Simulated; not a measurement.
# Energy along a hop: V_S in Ba₃P₂S₈

An S vacancy in Ba₃P₂S₈ (P3̄m1), in a supercell of 52 atoms with charge +2. A path for an S atom between two relaxed sites was found by the nudged elastic band method with five images, the highest of which climbs to the saddle (PBEsol). Points are images; the line only guides the eye.

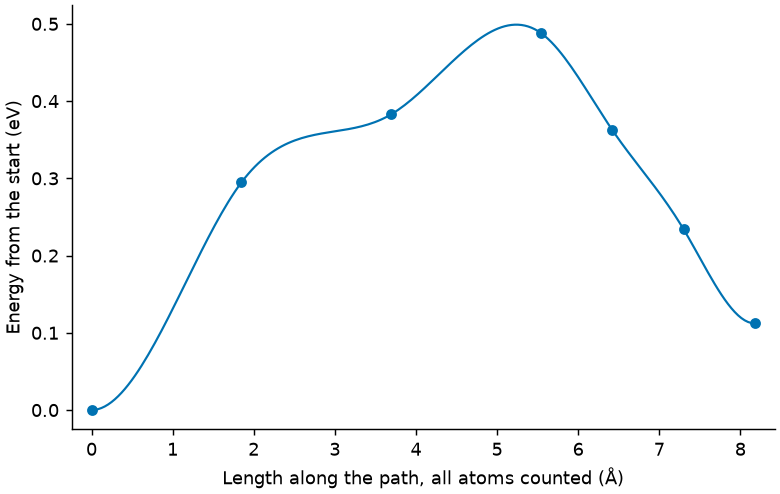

The barrier is 0.49 eV forwards and 0.38 eV back; the end lies 0.11 eV above the start. At the highest image the moving S atom is 1.96 Å from its nearest neighbour, a P atom, against 2.02 Å at the start. With an assumed attempt frequency of 10¹³ per second, that means about 8.5 × 10⁹ hops per second at 800 K. No image-charge correction is applied; it largely cancels along a path at fixed charge. The host's structure is taken as given; whether Ba₃P₂S₈ has it at room conditions isn't tested.

Values given without a source come from calculations.

The run (nudged elastic band, PBEsol, Ba12P8S31, 51 atoms, charge +2, k-mesh 1×1×1, cutoff 420 eV) took 16 min on 4 threads of Intel Xeon Platinum 8488C (Sapphire Rapids), shared host.
